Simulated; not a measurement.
# C2H11N3Si: one molecule under many settings, part 2 of 2

Gaussian basis; the settings change from run to run. The steps go on from the part before.

## Step 7: B2GP-PLYP/6-31G*

File in.yaml:

```yaml
crystal:
  periodic: [false, false, false]
  atoms:
    - {symbol: C, position_ang: [1.225397, -1.780791, 0.045987]}
    - {symbol: C, position_ang: [0.659053, -0.694744, -0.864264]}
    - {symbol: Si, position_ang: [-0.416624, 0.560817, 0.020767]}
    - {symbol: N, position_ang: [0.608005, 1.316634, 1.181186]}
    - {symbol: N, position_ang: [-1.177914, 1.466562, -1.230382]}
    - {symbol: N, position_ang: [-1.727994, 0.000941, 0.973507]}
    - {symbol: H, position_ang: [0.422681, -2.343426, 0.530637]}
    - {symbol: H, position_ang: [1.840752, -2.497178, -0.505112]}
    - {symbol: H, position_ang: [1.841259, -1.353327, 0.840813]}
    - {symbol: H, position_ang: [0.059395, -1.144902, -1.663071]}
    - {symbol: H, position_ang: [1.476891, -0.165441, -1.370805]}
    - {symbol: H, position_ang: [1.557671, 1.552518, 0.944091]}
    - {symbol: H, position_ang: [0.223995, 1.981915, 1.832890]}
    - {symbol: H, position_ang: [-0.686204, 1.649857, -2.089642]}
    - {symbol: H, position_ang: [-1.796964, 2.227621, -1.001017]}
    - {symbol: H, position_ang: [-2.565545, -0.338460, 0.531807]}
    - {symbol: H, position_ang: [-1.562855, -0.438997, 1.862906]}
basis:
  gaussian: {orbitals: "6-31G*"}
hamiltonian: {xc: {name: B2GP-PLYP}}
```

Run with:

```
$ dft run in.yaml --threads 4 --pin off --events-out ev --progress --plain --max-ram 11315MiB
```

The program printed, shortened:

```text
Functional definition: B2GP-PLYP
  name "B2GP-PLYP"
  cite "Karton, Tarnopolsky, Lamère, Schatz & Martin, J. Phys. Chem. A 112, 12868 (2008) doi:10.1021/jp801805p"
  cite "Becke, Phys. Rev. A 38, 3098 (1988) doi:10.1103/PhysRevA.38.3098"
  cite "Lee, Yang & Parr, Phys. Rev. B 37, 785 (1988) doi:10.1103/PhysRevB.37.785"
[...]
1213 factors; integrals over basis functions are off by at most 7.2e-4 eV
[...]
mean field -14579.29001592 eV, -535.7790258872 hartree, gradient 6.6e-6 eV, S^2 0.000000; 0 other end points of the search recorded, 0 dependent functions left out
10 core orbitals not correlated: weight in the atoms' cores, before any rotation towards them, 1.000 or more for the frozen orbitals, at most 0.000 for the correlated occupied ones
reference -14579.29013553 eV, -535.7790302829 hartree; 19, 19 occupied and 87, 87 virtual orbitals, 1213 factors
second order -26.28822699 eV of doubles, -0.00000000 eV of singles
Total energy: -14588.75389725 eV, -536.1268171112 hartree
```

Run time: 3.1 s. Hardware: 4 threads of AMD EPYC 7R43, shared host.

## Step 8: B97M-V/def2-SVPD

This run has atoms shaken by 0.08 Å.

File in.yaml:

```yaml
crystal:
  periodic: [false, false, false]
  atoms:
    - {symbol: C, position_ang: [1.277224, -1.827216, 0.155306]}
    - {symbol: C, position_ang: [0.672927, -0.795691, -0.967316]}
    - {symbol: Si, position_ang: [-0.406827, 0.503159, -0.029332]}
    - {symbol: N, position_ang: [0.676193, 1.458476, 1.234988]}
    - {symbol: N, position_ang: [-1.086502, 1.391585, -1.138277]}
    - {symbol: N, position_ang: [-1.908033, 0.015698, 0.964565]}
    - {symbol: H, position_ang: [0.358827, -2.455210, 0.596781]}
    - {symbol: H, position_ang: [1.931491, -2.427252, -0.583789]}
    - {symbol: H, position_ang: [1.857436, -1.379334, 0.869010]}
    - {symbol: H, position_ang: [0.017954, -1.150877, -1.689457]}
    - {symbol: H, position_ang: [1.574716, -0.002347, -1.234155]}
    - {symbol: H, position_ang: [1.514556, 1.613520, 0.927487]}
    - {symbol: H, position_ang: [0.218928, 1.912201, 1.746472]}
    - {symbol: H, position_ang: [-0.615709, 1.591477, -2.096555]}
    - {symbol: H, position_ang: [-1.799705, 2.339050, -0.960048]}
    - {symbol: H, position_ang: [-2.744371, -0.269307, 0.508196]}
    - {symbol: H, position_ang: [-1.500841, -0.446070, 1.959850]}
basis:
  gaussian: {orbitals: def2-SVPD}
hamiltonian: {xc: {name: B97M-V}}
output: {forces: true}
```

Same command.

The program printed, shortened:

```text
Functional definition: B97M-V
  name "B97M-V"
  cite "Mardirossian & Head-Gordon, J. Chem. Phys. 142, 074111 (2015) doi:10.1063/1.4907719"
  cite "Becke, J. Chem. Phys. 107, 8554 (1997) doi:10.1063/1.475007"
  cite "Vydrov & Van Voorhis, J. Chem. Phys. 133, 244103 (2010) doi:10.1063/1.3521275"
  # Of w^i u^j: cxij and so on, Table III.
[...]
  gx(w, u) = cx00 + cx01*u + cx02*u^2 + (cx10 + cx11*u)*w
  gss(w, u) = css00 + css02*u^2 + css10*w + (css32*w^3 + css42*w^4)*u^2
  gos(w, u) = cos00 + cos01*u + cos03*u^3 + cos10*w + cos32*w^3*u^2
[...]
      + integral(e_c_pw_mod_opposite_spin*gos(b97_w_opposite, b97_u_opposite)) + vv10(b, c)
1795 factors; their error is unknown
[...]
mean field -14589.09080101 eV, -536.1391980962 hartree, gradient 2.6e-5 eV, S^2 0.000000; 0 other end points of the search recorded, 0 dependent functions left out
[...]
Atom 7 at     1.931491    -2.427252    -0.583789 Å, force    -0.793728     0.012246     1.940171 eV/Å
Atom 8 at     1.857436    -1.379334     0.869010 Å, force     1.373217     1.401436     2.010221 eV/Å
Atom 9 at     0.017954    -1.150877    -1.689457 Å, force    -0.535269    -1.124025    -1.954122 eV/Å
Atom 10 at     1.574716    -0.002347    -1.234155 Å, force    -2.116645    -2.347093    -0.286611 eV/Å
Atom 11 at     1.514556     1.613520     0.927487 Å, force     5.861633     1.836113    -1.441056 eV/Å
Atom 12 at     0.218928     1.912201     1.746472 Å, force    -8.081599     9.562111    10.214778 eV/Å
Atom 13 at    -0.615709     1.591477    -2.096555 Å, force    -1.151622    -0.569789     2.448286 eV/Å
Atom 14 at    -1.799705     2.339050    -0.960048 Å, force     2.904744    -3.997351    -0.437841 eV/Å
Atom 15 at    -2.744371    -0.269307     0.508196 Å, force    -0.494317    -0.846538     0.233878 eV/Å
Atom 16 at    -1.500841    -0.446070     1.959850 Å, force    -2.550011     1.245424    -3.769686 eV/Å
Dipole moment:     0.019884     0.122511    -0.311135 e Å
```

It took 13 s on 4 threads of AMD EPYC 7R43, shared host.

Largest force 16.808 eV/Å, dipole 1.61 D.

## Step 9: B2PLYP/6-31G*

Options: coordinates scaled by 1.25.

File in.yaml:

```yaml
crystal:
  periodic: [false, false, false]
  atoms:
    - {symbol: C, position_ang: [1.531746, -2.225988, 0.057484]}
    - {symbol: C, position_ang: [0.823816, -0.868431, -1.080330]}
    - {symbol: Si, position_ang: [-0.520780, 0.701021, 0.025959]}
    - {symbol: N, position_ang: [0.760006, 1.645792, 1.476483]}
    - {symbol: N, position_ang: [-1.472393, 1.833203, -1.537977]}
    - {symbol: N, position_ang: [-2.159992, 0.001177, 1.216884]}
    - {symbol: H, position_ang: [0.528352, -2.929282, 0.663296]}
    - {symbol: H, position_ang: [2.300940, -3.121473, -0.631390]}
    - {symbol: H, position_ang: [2.301574, -1.691659, 1.051017]}
    - {symbol: H, position_ang: [0.074243, -1.431127, -2.078839]}
    - {symbol: H, position_ang: [1.846114, -0.206801, -1.713506]}
    - {symbol: H, position_ang: [1.947088, 1.940648, 1.180114]}
    - {symbol: H, position_ang: [0.279994, 2.477394, 2.291113]}
    - {symbol: H, position_ang: [-0.857756, 2.062321, -2.612052]}
    - {symbol: H, position_ang: [-2.246204, 2.784526, -1.251272]}
    - {symbol: H, position_ang: [-3.206931, -0.423075, 0.664758]}
    - {symbol: H, position_ang: [-1.953569, -0.548746, 2.328633]}
basis:
  gaussian: {orbitals: "6-31G*"}
hamiltonian: {xc: {name: B2PLYP}}
```

Same command.

The program printed, shortened:

```text
Functional definition: B2PLYP
  name "B2PLYP"
  cite "Grimme, J. Chem. Phys. 124, 034108 (2006) doi:10.1063/1.2148954"
  cite "Becke, Phys. Rev. A 38, 3098 (1988) doi:10.1103/PhysRevA.38.3098"
  cite "Lee, Yang & Parr, Phys. Rev. B 37, 785 (1988) doi:10.1103/PhysRevB.37.785"
[...]
1209 factors; integrals over basis functions are off by at most 9.4e-4 eV
[...]
mean field -14567.39478258 eV, -535.3418841250 hartree, gradient 5.5e-6 eV, S^2 0.000000; 0 other end points of the search recorded, 0 dependent functions left out
10 core orbitals not correlated: weight in the atoms' cores, before any rotation towards them, 1.000 or more for the frozen orbitals, at most 0.000 for the correlated occupied ones
reference -14567.39495886 eV, -535.3418906031 hartree; 19, 19 occupied and 87, 87 virtual orbitals, 1209 factors
second order -32.33819897 eV of doubles, -0.00000000 eV of singles
Total energy: -14576.12627258 eV, -535.6627604641 hartree
```

Run time: 3.1 s. Hardware: 4 threads of AMD EPYC 7R43, shared host.

## Step 10: PBE-QIDH/def2-TZVP

This run has the search for lower states set to full.

File in.yaml:

```yaml
crystal:
  periodic: [false, false, false]
  atoms:
    - {symbol: C, position_ang: [1.225397, -1.780791, 0.045987]}
    - {symbol: C, position_ang: [0.659053, -0.694744, -0.864264]}
    - {symbol: Si, position_ang: [-0.416624, 0.560817, 0.020767]}
    - {symbol: N, position_ang: [0.608005, 1.316634, 1.181186]}
    - {symbol: N, position_ang: [-1.177914, 1.466562, -1.230382]}
    - {symbol: N, position_ang: [-1.727994, 0.000941, 0.973507]}
    - {symbol: H, position_ang: [0.422681, -2.343426, 0.530637]}
    - {symbol: H, position_ang: [1.840752, -2.497178, -0.505112]}
    - {symbol: H, position_ang: [1.841259, -1.353327, 0.840813]}
    - {symbol: H, position_ang: [0.059395, -1.144902, -1.663071]}
    - {symbol: H, position_ang: [1.476891, -0.165441, -1.370805]}
    - {symbol: H, position_ang: [1.557671, 1.552518, 0.944091]}
    - {symbol: H, position_ang: [0.223995, 1.981915, 1.832890]}
    - {symbol: H, position_ang: [-0.686204, 1.649857, -2.089642]}
    - {symbol: H, position_ang: [-1.796964, 2.227621, -1.001017]}
    - {symbol: H, position_ang: [-2.565545, -0.338460, 0.531807]}
    - {symbol: H, position_ang: [-1.562855, -0.438997, 1.862906]}
basis:
  gaussian: {orbitals: def2-TZVP}
hamiltonian: {xc: {name: PBE-QIDH}}
scf: {lower_state_search: full}
output: {forces: true}
```

Same command.

The program printed, shortened:

```text
Functional definition: PBE-QIDH
  name "PBE-QIDH"
  cite "Brémond, Sancho-García, Pérez-Jiménez & Adamo, J. Chem. Phys. 141, 031101 (2014) doi:10.1063/1.4890314"
  cite "Perdew, Burke & Ernzerhof, Phys. Rev. Lett. 77, 3865 (1996) doi:10.1103/PhysRevLett.77.3865"
[...]
1750 factors; integrals over basis functions are off by at most 1.2e-3 eV
[...]
mean field -14581.66586169 eV, -535.8663366088 hartree, gradient 3.0e-6 eV, S^2 0.000000; 0 other end points of the search recorded, 0 dependent functions left out
10 core orbitals not correlated: weight in the atoms' cores, before any rotation towards them, 1.000 or more for the frozen orbitals, at most 0.000 for the correlated occupied ones
reference -14581.66587637 eV, -535.8663371484 hartree; 19, 19 occupied and 229, 229 virtual orbitals, 1750 factors
second order -33.29227964 eV of doubles, -0.00000000 eV of singles
[...]
Atom 7 at     1.840752    -2.497178    -0.505112 Å, force    -0.083771     0.099899     0.070418 eV/Å
Atom 8 at     1.841259    -1.353327     0.840813 Å, force    -0.080835    -0.048063    -0.110487 eV/Å
Atom 9 at     0.059395    -1.144902    -1.663071 Å, force     0.071318     0.045610     0.100366 eV/Å
Atom 10 at     1.476891    -0.165441    -1.370805 Å, force    -0.093190    -0.065564     0.068396 eV/Å
Atom 11 at     1.557671     1.552518     0.944091 Å, force    -0.150483    -0.035975     0.031729 eV/Å
Atom 12 at     0.223995     1.981915     1.832890 Å, force     0.056866    -0.104088    -0.105003 eV/Å
Atom 13 at    -0.686204     1.649857    -2.089642 Å, force    -0.074066    -0.026932     0.139609 eV/Å
Atom 14 at    -1.796964     2.227621    -1.001017 Å, force     0.099955    -0.124058    -0.033557 eV/Å
Atom 15 at    -2.565545    -0.338460     0.531807 Å, force     0.134629     0.052625     0.067953 eV/Å
Atom 16 at    -1.562855    -0.438997     1.862906 Å, force    -0.022369     0.070232    -0.143366 eV/Å
Dipole moment:     0.033184     0.187073    -0.029969 e Å
```

Wall time 27 s (4 threads of AMD EPYC 7R43, shared host); peak memory 0.91 GiB.

Largest force 0.163 eV/Å, dipole 0.92 D.

## Step 11: All runs side by side

| level | charge | multiplicity | geometry | functions | energy (eV) | time |
| --- | --- | --- | --- | --- | --- | --- |
| BHLYP/6-31G | 0 | 1 | relaxed | 80 | -14595.826 | 1.8 s |
| RPBE/cc-pVTZ-DK | 0 | 1 | relaxed | 338 | -14627.372 | 4 s |
| B3LYP5/def2-TZVP | 0 | 1 | relaxed | 258 | -14602.286 | 6 s |
| revPBE0/def2-TZVPP | 0 | 1 | relaxed | 351 | -14603.810 | 10 s |
| PBEsol/pcseg-2 | 0 | 1 | relaxed | 338 | -14553.380 | 37 s |
| B2GP-PLYP/6-31G* | 0 | 1 | relaxed | 116 | -14588.754 | 3.1 s |
| B97M-V/def2-SVPD | 0 | 1 | shaken | 212 | -14589.091 | 13 s |
| B2PLYP/6-31G* | 0 | 1 | scaled | 116 | -14576.126 | 3.1 s |
| PBE-QIDH/def2-TZVP | 0 | 1 | relaxed | 258 | -14592.763 | 27 s |

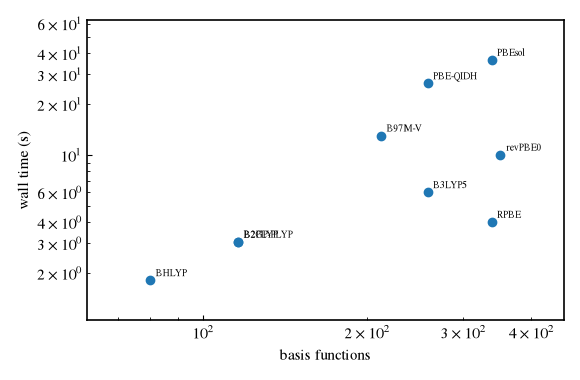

Wall time against the number of basis functions (shared host).

## Step 12: Results

The summary covers parts 1 to 2.

| quantity | value |
| --- | --- |
| runs | 9 |
| quickest | BHLYP/6-31G, 1.8 s |
| slowest | PBEsol/pcseg-2, 37 s |
| spread of total energies, same state and geometry | 74.0 eV |
| dipole, same state and geometry | 0.88 to 1.16 D |

Run time spans a factor of 20, from BHLYP/6-31G to PBEsol/pcseg-2. The jobs differ in tasks and options as well as level. The totals spread over 74 eV; they can't be compared across methods or bases. Some of these runs are scalar-relativistic and others not, which shifts the totals of all-electron atoms past neon by eV; core potentials, where a basis has them, take the core out of the total altogether. At the PBE0-D4/def2-TZVP geometry and in the same state, runs without warnings or point charges leave forces up to 1.57 eV/Å (BHLYP/6-31G), against 16.8 eV/Å where the atoms were moved. At that geometry and state the dipole changes by 31 % between the lowest and highest value.
